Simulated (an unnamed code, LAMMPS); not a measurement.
# Glassy 72SiO2-20Al2O3-4ZnO-4BaO (mol %) (83 atoms): where an added charge goes

Aim: add and remove one electron in glassy 72SiO2-20Al2O3-4ZnO-4BaO (mol %) (83 atoms), with atoms held and relaxed, and read trapping energy and localisation.

Main program and level: unnamed code; Kohn-Sham DFT, PBE, PAW (set soft_2), plane waves.

## 1. Starting point

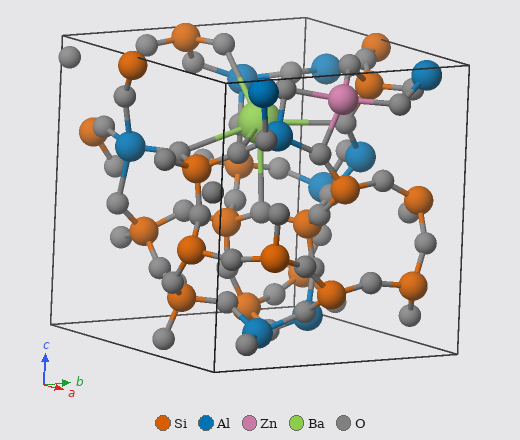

The starting structure, seen slightly off an axis (silicon orange, aluminium blue, zinc pink, barium green, oxygen grey). Bonds to atoms that aren't drawn are left out. Some periodic images of atoms are drawn too.

The cell holds 83 atoms: 18 Si, 10 Al, 1 Zn, 1 Ba and 53 O. Its edges and angles: a = 10.211 Å, b = 10.211 Å, c = 10.211 Å, α = 90.0°, β = 90.0°, γ = 90.0°. 83 atoms (18 Si, 10 Al, 1 Zn, 1 Ba, 53 O) placed at random at 2.62 g/cm³, melted at 4000 K for 10 ps at fixed volume with the Morse and Coulomb pair potential with partial charges (Pedone, Malavasi, Menziani, Cormack and Segre, J. Phys. Chem. B 110, 11780 (2006)). Quenched from 4000 K to 300 K at 20 K/ps and fixed volume, held 10 ps at zero pressure, then minimised at fixed cell.

Limits known from the start: The quench rate of 20 K/ps is orders of magnitude faster than experiment, which tends to freeze in extra defects. The starting topology of bonds comes from the classical model, and needn't be the one that DFT or experiment would give. Only the Γ point is sampled, in a cell whose shortest periodic width is 10 Å. Spin–orbit coupling is left out, which matters for the levels of the heavy elements.

## 2. Single point at the start

The forces at the start show how far the geometry lies from a minimum of this functional.

File input.yaml:

```yaml
crystal:
  lattice:
    - [10.21058, 0.0, 0.0]
    - [0.0, 10.21058, 0.0]
    - [0.0, 0.0, 10.21058]
  atoms:
    - { symbol: Si, position: [0.42642, 0.00389, 0.96716] }
    - { symbol: Si, position: [0.85535, 0.608, 0.57026] }
    - { symbol: Si, position: [0.52057, 0.18083, 0.16917] }
    - { symbol: Si, position: [0.1573, 0.6426, 0.54108] }
    - { symbol: Si, position: [0.12632, 0.42251, 0.98832] }
    - { symbol: Si, position: [0.37415, 0.54806, 0.08894] }
    - { symbol: Si, position: [0.58487, 0.17731, 0.62475] }
    - { symbol: Si, position: [0.0047, 0.14122, 0.65849] }
    - { symbol: Si, position: [0.98193, 0.81741, 0.245] }
    - { symbol: Si, position: [0.70272, 0.08939, 0.36848] }
    - { symbol: Si, position: [0.65676, 0.82525, 0.88576] }
    - { symbol: Si, position: [0.60015, 0.63257, 0.40809] }
    - { symbol: Si, position: [0.2649, 0.18854, 0.35489] }
    - { symbol: Si, position: [0.94225, 0.50994, 0.22663] }
    - { symbol: Si, position: [0.86822, 0.90381, 0.51683] }
    - { symbol: Si, position: [0.35111, 0.4678, 0.38264] }
    - { symbol: Si, position: [0.28554, 0.83544, 0.1742] }
    - { symbol: Si, position: [0.97445, 0.24859, 0.37494] }
    - { symbol: Al, position: [0.66194, 0.60562, 0.10327] }
    - { symbol: Al, position: [0.91506, 0.88376, 0.95864] }
    - { symbol: Al, position: [0.11766, 0.66921, 0.82706] }
    - { symbol: Al, position: [0.97788, 0.17147, 0.95356] }
    - { symbol: Al, position: [0.74975, 0.34305, 0.07251] }
    - { symbol: Al, position: [0.3228, 0.07864, 0.66499] }
    - { symbol: Al, position: [0.55666, 0.86896, 0.61804] }
    - { symbol: Al, position: [0.80771, 0.35334, 0.76367] }
    - { symbol: Al, position: [0.2974, 0.89867, 0.46793] }
    - { symbol: Al, position: [0.17784, 0.97175, 0.8534] }
    - { symbol: Zn, position: [0.85585, 0.5841, 0.88385] }
    - { symbol: Ba, position: [0.47658, 0.50386, 0.7482] }
    - { symbol: O, position: [0.93108, 0.22263, 0.77722] }
    - { symbol: O, position: [0.83031, 0.51591, 0.69478] }
    - { symbol: O, position: [0.11268, 0.27225, 0.96774] }
    - { symbol: O, position: [0.94431, 0.39551, 0.33166] }
    - { symbol: O, position: [0.24609, 0.57122, 0.43514] }
    - { symbol: O, position: [0.76126, 0.40855, 0.91525] }
    - { symbol: O, position: [0.14657, 0.08646, 0.70336] }
    - { symbol: O, position: [0.84383, 0.16194, 0.35348] }
    - { symbol: O, position: [0.43302, 0.20549, 0.65407] }
    - { symbol: O, position: [0.86377, 0.22288, 0.05871] }
    - { symbol: O, position: [0.67775, 0.28265, 0.68874] }
    - { symbol: O, position: [0.32022, 0.95003, 0.07264] }
    - { symbol: O, position: [0.20293, 0.81044, 0.8545] }
    - { symbol: O, position: [0.60803, 0.02928, 0.66943] }
    - { symbol: O, position: [0.55358, 0.75274, 0.49322] }
    - { symbol: O, position: [0.0039, 0.23673, 0.53337] }
    - { symbol: O, position: [0.89802, 0.86684, 0.12561] }
    - { symbol: O, position: [0.60561, 0.76805, 0.74974] }
    - { symbol: O, position: [0.61427, 0.17729, 0.4685] }
    - { symbol: O, position: [0.11158, 0.1999, 0.3085] }
    - { symbol: O, position: [0.5171, 0.54612, 0.03228] }
    - { symbol: O, position: [0.71535, 0.70097, 0.972] }
    - { symbol: O, position: [0.9272, 0.01434, 0.60959] }
    - { symbol: O, position: [0.33793, 0.03704, 0.84314] }
    - { symbol: O, position: [0.1305, 0.83584, 0.19998] }
    - { symbol: O, position: [0.32593, 0.69517, 0.11513] }
    - { symbol: O, position: [0.77268, 0.92702, 0.88462] }
    - { symbol: O, position: [0.8027, 0.49914, 0.14542] }
    - { symbol: O, position: [0.74137, 0.58364, 0.46533] }
    - { symbol: O, position: [0.49219, 0.13262, 0.02345] }
    - { symbol: O, position: [0.17563, 0.79529, 0.51997] }
    - { symbol: O, position: [0.05735, 0.46948, 0.12451] }
    - { symbol: O, position: [0.9583, 0.65942, 0.26123] }
    - { symbol: O, position: [0.35932, 0.47446, 0.22648] }
    - { symbol: O, position: [0.61591, 0.07639, 0.24247] }
    - { symbol: O, position: [0.00744, 0.59482, 0.53386] }
    - { symbol: O, position: [0.39088, 0.92505, 0.60826] }
    - { symbol: O, position: [0.20186, 0.60848, 0.68829] }
    - { symbol: O, position: [0.61028, 0.30751, 0.15867] }
    - { symbol: O, position: [0.96658, 0.74348, 0.87495] }
    - { symbol: O, position: [0.34734, 0.86043, 0.3141] }
    - { symbol: O, position: [0.53064, 0.89088, 0.95023] }
    - { symbol: O, position: [0.61322, 0.6555, 0.25546] }
    - { symbol: O, position: [0.38176, 0.18032, 0.24767] }
    - { symbol: O, position: [0.2741, 0.47947, 0.98602] }
    - { symbol: O, position: [0.26824, 0.07264, 0.4594] }
    - { symbol: O, position: [0.73366, 0.95827, 0.45056] }
    - { symbol: O, position: [0.04868, 0.51026, 0.88363] }
    - { symbol: O, position: [0.29796, 0.32796, 0.42304] }
    - { symbol: O, position: [0.8475, 0.76764, 0.58944] }
    - { symbol: O, position: [0.49107, 0.51476, 0.43793] }
    - { symbol: O, position: [0.95188, 0.88213, 0.3835] }
    - { symbol: O, position: [0.03198, 0.01174, 0.92969] }
kpoints:
  mp_grid: { grid: [1, 1, 1] }
hamiltonian:
  xc: pbe
scf:
  occupations: { method: gaussian, width: 0.025 }
output:
  forces: true
```

Command:

```sh
dft run input.yaml --threads 4 --pin off --max-ram 8192MiB --backend cpu --events-out ev --progress --plain --runs-dir out
```

Numbers of over 12 decimals in the logs are rounded to 6 here.

The log of the run:

```text
[...]
Pseudopotentials: kind: paw
Pseudopotential: Si, paw, valence charge 4, recommended cutoff 420 eV (normal), Si.paw
Pseudopotential: Al, paw, valence charge 3, recommended cutoff 420 eV (normal), Al.paw
Pseudopotential: Zn, paw, valence charge 12, recommended cutoff 420 eV (normal), Zn.paw
Pseudopotential: Ba, paw, valence charge 10, recommended cutoff 420 eV (normal), Ba.paw
Pseudopotential: O, paw, valence charge 6, recommended cutoff 420 eV (normal), O.paw
[... 5 lines on functional and potentials left out ...]
Crystal: 83 atoms, lattice volume = 1064.514 Å³
Basis set: ecut = 420 eV, 20815 PW (Γ), exchange–correlation on 144×144×144 points (8 copies of the dense FFT grid, shifted against one another)
Bands: 304, of which v1, the nominal top of the filled ones, is band 221 counted from 1 (220 counted from 0)
Symmetry: 1 space group operations
Space group: P1 (ITA 1), of the structure as read, at distance tolerance 1.0e-4 Å
k-points: 1
[... 11 lines on functional and potentials left out ...]
Initial density: superposition of atomic densities (neutral atoms: chi_scale 0, normalization atom), corrected by the library's trained network
Initial wavefunctions: pseudopotential atomic-orbital guess
[...]
SCF iter   1: F=—  HF=-56254.015447 eV  |F-HF|=—  |Δ(HF+E_count)|=         —  Δρ=2.12e-3  dr2=5.28e-2  ethr=1.77e-3  ⟨swp⟩=6.0  Hψ=1363  notcnv=0  defer=67
preconditioner: auto → Resta (q_TF=auto, 2.357 Å⁻¹)  ε∞=3.3  [insulator: Δε(μ)=3.949 eV  Ē_g=15.800 eV  σ=0.025 eV  W_gap=1.00  n_scr=250 (ndim 8)  ℏωp=23.9 eV  f_vac=0.120  D(μ)=0.00/eV (n_scr^D=0)  ε∞_Penn≈3.3]
SCF iter   2: F=—  HF=-56254.032768 eV  |F-HF|=—  |Δ(HF+E_count)|=   1.73e-2  Δρ=1.14e-3  dr2=1.33e-2  ethr=1.19e-5  ⟨swp⟩=2.0  Hψ=525  notcnv=0  defer=79
SCF iter   3: F=—  HF=-56254.035698 eV  |F-HF|=—  |Δ(HF+E_count)|=   2.93e-3  Δρ=4.69e-4  dr2=3.45e-3  ethr=3.01e-6  ⟨swp⟩=2.0  Hψ=397  notcnv=0  defer=31
automatic band count: iteration 3 solves 256 bands in place of 304: the levels show a gap, and the empty bands left out lie too high to hold charge; the band table lists the bands solved (type scf.n_extra_bands for more)
SCF iter   4: F=—  HF=-56254.036381 eV  |F-HF|=—  |Δ(HF+E_count)|=   6.83e-4  Δρ=1.34e-4  dr2=2.38e-4  ethr=7.80e-7  ⟨swp⟩=2.0  Hψ=396  notcnv=0  defer=31
SCF iter   5: F=—  HF=-56254.036428 eV  |F-HF|=—  |Δ(HF+E_count)|=   4.73e-5  Δρ=7.56e-5  dr2=5.66e-5  ethr=5.39e-8  ⟨swp⟩=2.0  Hψ=444  notcnv=0  defer=31
SCF iter   6: F=—  HF=-56254.037818 eV  |F-HF|=—  |Δ(HF+E_count)|=   1.39e-3  Δρ=4.17e-5  dr2=1.41e-5  ethr=1.28e-8  ⟨swp⟩=2.0  Hψ=445  notcnv=0  defer=31
SCF iter   7: F=—  HF=-56254.037817 eV  |F-HF|=—  |Δ(HF+E_count)|=   1.44e-6  Δρ=1.16e-5  dr2=1.28e-6  ethr=3.19e-9  ⟨swp⟩=2.0  Hψ=409  notcnv=0  defer=31
SCF iter   8: F=—  HF=-56254.037817 eV  |F-HF|=—  |Δ(HF+E_count)|=   6.06e-7  Δρ=6.36e-6  dr2=3.78e-7  ethr=2.91e-10  ⟨swp⟩=2.0  Hψ=444  notcnv=0  defer=31
SCF iter   9: F=-56254.037818 eV  HF=-56254.037818 eV  |F-HF|=1.22e-8  |Δ(HF+E_count)|=   1.02e-7  Δρ=1.77e-6  dr2=3.34e-8  ethr=2.26e-11  ⟨swp⟩=2.0  Hψ=925  notcnv=0
SCF 1 converged in 9 iterations: F = -56254.037818 eV  dr2 = 3.34e-8
[...]
SCF converged after 9 iterations
Free energy (F): -56254.037818 eV
Harris-Foulkes:  -56254.037818 eV  (|F-HF|=1.22e-8)
Internal energy: -56254.037818 eV  (E = F + TS)
E sigma→0 (E₀):  -56254.037818 eV
Fermi energy:    5.931813 eV
--- Per-component energies (eV) ---
[...]
Σ components = -56254.037818   (vs F -56254.037818, Δ=0.00e0)
--- Forces (eV/Å), atoms counted from 1 ---
  atom   1  Si     0.32322558    -1.17200925     1.48778350
  atom   2  Si     0.44543935     1.67807289    -0.92849125
  atom   3  Si     0.03475179    -0.18659626     1.29590112
  atom   4  Si     0.15771960     0.72674473     0.58299134
[...]
atom  83  O     -0.38239795     0.29425942     0.34828099
  max |Σ_I F_I| component: 9.30e-5 eV/Å
```

Run time: 9.4 s. Hardware: 4 threads of AMD EPYC 7R32 (Zen 2), shared host; peak memory 1.4 GiB; 29 s of CPU time.

The r.m.s. force at the start is 0.78 eV/Å.

## 3. Relaxation

The atoms are relaxed in the fixed cell, aiming at the force tolerance of the input.

File input.yaml:

```yaml
crystal:
  lattice:
    - [10.21058, 0.0, 0.0]
    - [0.0, 10.21058, 0.0]
    - [0.0, 0.0, 10.21058]
  atoms:
    [... the 83 atom lines of step 2 ...]
kpoints:
  mp_grid: { grid: [1, 1, 1] }
hamiltonian:
  xc: pbe
scf:
  occupations: { method: gaussian, width: 0.025 }
output:
  forces: true
relax:
  f_tol: 0.05
  max_steps: 120
```

The log of the run:

```text
[...]
Crystal: 83 atoms, lattice volume = 1064.514 Å³
Basis set: ecut = 420 eV, 20815 PW (Γ), exchange–correlation on 144×144×144 points (8 copies of the dense FFT grid, shifted against one another)
Bands: 304, of which v1, the nominal top of the filled ones, is band 221 counted from 1 (220 counted from 0)
Symmetry: 1 space group operations
[...]
k-points: 1
[...]
SCF iter   1: F=—  HF=-56254.015448 eV  |F-HF|=—  |Δ(HF+E_count)|=         —  Δρ=2.12e-3  dr2=5.28e-2  ethr=1.77e-3  ⟨swp⟩=6.0  Hψ=1363  notcnv=0  defer=67
[...]
SCF iter   6: F=-56254.037808 eV  HF=-56254.037818 eV  |F-HF|=1.09e-5  |Δ(HF+E_count)|=   8.54e-6  Δρ=4.11e-5  dr2=1.39e-5  ethr=1.27e-8  ⟨swp⟩=2.0  Hψ=974  notcnv=0
SCF 1 converged in 6 iterations: F = -56254.037808 eV  dr2 = 1.39e-5
[...]
relax step   1: F+E_penalty+E_count = -56254.03780752 eV  Δ(F+E_penalty+E_count) = +0.000e0 eV  max|allowed force component| = 2.216e0 eV/Å  Δτ_max = 0.0000 Å  (6 SCF iters, dr2 threshold 6.25e-5 eV, accepted)
[...]
relax step   2: F+E_penalty+E_count = -56255.55622677 eV  Δ(F+E_penalty+E_count) = -1.518e0 eV  max|allowed force component| = 1.445e0 eV/Å  Δτ_max = 0.1937 Å  (6 SCF iters, dr2 threshold 1.00e-4 eV, accepted)
[...]
relax step   3: F+E_penalty+E_count = -56257.03113385 eV  Δ(F+E_penalty+E_count) = -1.475e0 eV  max|allowed force component| = 7.472e-1 eV/Å  Δτ_max = 0.1954 Å  (6 SCF iters, dr2 threshold 1.00e-4 eV, accepted)
relax step   4: F+E_penalty+E_count = -56257.17898681 eV  Δ(F+E_penalty+E_count) = -1.479e-1 eV  max|allowed force component| = 3.814e-1 eV/Å  Δτ_max = 0.1948 Å  (6 SCF iters, dr2 threshold 1.00e-4 eV, accepted)
relax step   5: F+E_penalty+E_count = -56257.26948878 eV  Δ(F+E_penalty+E_count) = -9.050e-2 eV  max|allowed force component| = 2.162e-1 eV/Å  Δτ_max = 0.1394 Å  (5 SCF iters, dr2 threshold 3.79e-5 eV, accepted)
relax step   6: F+E_penalty+E_count = -56257.30148514 eV  Δ(F+E_penalty+E_count) = -3.200e-2 eV  max|allowed force component| = 1.562e-1 eV/Å  Δτ_max = 0.0810 Å  (6 SCF iters, dr2 threshold 1.22e-5 eV, accepted)
relax step   7: F+E_penalty+E_count = -56257.23898555 eV  Δ(F+E_penalty+E_count) = +6.250e-2 eV  max|allowed force component| = 3.691e-1 eV/Å  Δτ_max = 0.2000 Å  (7 SCF iters, dr2 threshold 7.85e-6 eV, rejected (line search))
relax step   8: F+E_penalty+E_count = -56257.34041975 eV  Δ(F+E_penalty+E_count) = -3.893e-2 eV  max|allowed force component| = 1.441e-1 eV/Å  Δτ_max = 0.0980 Å  (10 SCF iters, accepted)
relax step   9: F+E_penalty+E_count = -56257.34831148 eV  Δ(F+E_penalty+E_count) = -7.892e-3 eV  max|allowed force component| = 1.058e-1 eV/Å  Δτ_max = 0.0361 Å  (5 SCF iters, dr2 threshold 1.08e-5 eV, accepted)
relax step  10: F+E_penalty+E_count = -56257.33747131 eV  Δ(F+E_penalty+E_count) = +1.084e-2 eV  max|allowed force component| = 1.554e-1 eV/Å  Δτ_max = 0.0646 Å  (7 SCF iters, dr2 threshold 6.03e-6 eV, rejected (line search))
relax step  11: F+E_penalty+E_count = -56257.35436080 eV  Δ(F+E_penalty+E_count) = -6.049e-3 eV  max|allowed force component| = 7.144e-2 eV/Å  Δτ_max = 0.0311 Å  (9 SCF iters, accepted)
[...]
relax step  12: F+E_penalty+E_count = -56257.35666596 eV  Δ(F+E_penalty+E_count) = -2.305e-3 eV  max|allowed force component| = 3.201e-2 eV/Å  Δτ_max = 0.0296 Å  (7 SCF iters, accepted)
SCF converged after 7 iterations
Free energy (F): -56257.356666 eV
[...]
Internal energy: -56257.356666 eV  (E = F + TS)
E sigma→0 (E₀):  -56257.356666 eV
Fermi energy:    5.810947 eV
[...]
--- Forces (eV/Å), atoms counted from 1 ---
  atom   1  Si    -0.00024824    -0.01641534     0.00361481
  atom   2  Si    -0.01048351    -0.00258159     0.02554575
  atom   3  Si     0.00820022    -0.01022548     0.00441815
  atom   4  Si    -0.01213387     0.00314514    -0.00338043
  atom   5  Si    -0.00824000     0.00957720    -0.00138862
  atom   6  Si     0.02842864    -0.00702513    -0.02428841
  atom   7  Si     0.00634261    -0.01412218    -0.00427643
  atom   8  Si    -0.01104703     0.00560124     0.00348199
  atom   9  Si    -0.00179408    -0.00507558    -0.01204410
  atom  10  Si    -0.00233380    -0.00193212    -0.01488232
  atom  11  Si    -0.00591883    -0.01454681     0.00113558
  atom  12  Si     0.01456358     0.00908566    -0.01958144
  atom  13  Si     0.00189290    -0.00511598    -0.00871842
  atom  14  Si    -0.00245187    -0.00025002    -0.00216816
[...]
atom  82  O     -0.00007204     0.00186147     0.00020401
  atom  83  O      0.00453528     0.01009440    -0.00385648
  max |Σ_I F_I| component: 6.88e-5 eV/Å
--- Relaxed structure (12 steps of the walk, 10 accepted, 0 SCFs on fresh bases) ---
  F+E_penalty+E_count = -56257.35666596 eV   max|allowed force component| = 3.201e-2 eV/Å
  atoms:
    - { symbol: Si, position: [0.420072, 0.00510484, 0.977058] }
    - { symbol: Si, position: [0.859487, 0.608147, 0.561921] }
    - { symbol: Si, position: [0.524431, 0.180987, 0.175317] }
    - { symbol: Si, position: [0.158289, 0.647836, 0.540573] }
[...]
- { symbol: O, position: [0.028223, 0.012869, 0.932281] }
```

It took 83 s on 4 threads; peak memory 1.4 GiB; 4.8 min of CPU time.

The relaxation converged after 12 steps, 3.32 eV below its start, with a largest force component of 0.032 eV/Å.

(Part 1 of 4 ends here.)

[Logs are printed without paths, hosts, clocks, repeated set-up lines and the standing remarks that a program may print on its own settings, such as how far it seeks lower states.]

[Hosts, paths, dates, database ids (printed as entryN), source tags and the programs' standing remarks are cut or masked in the printed files.]
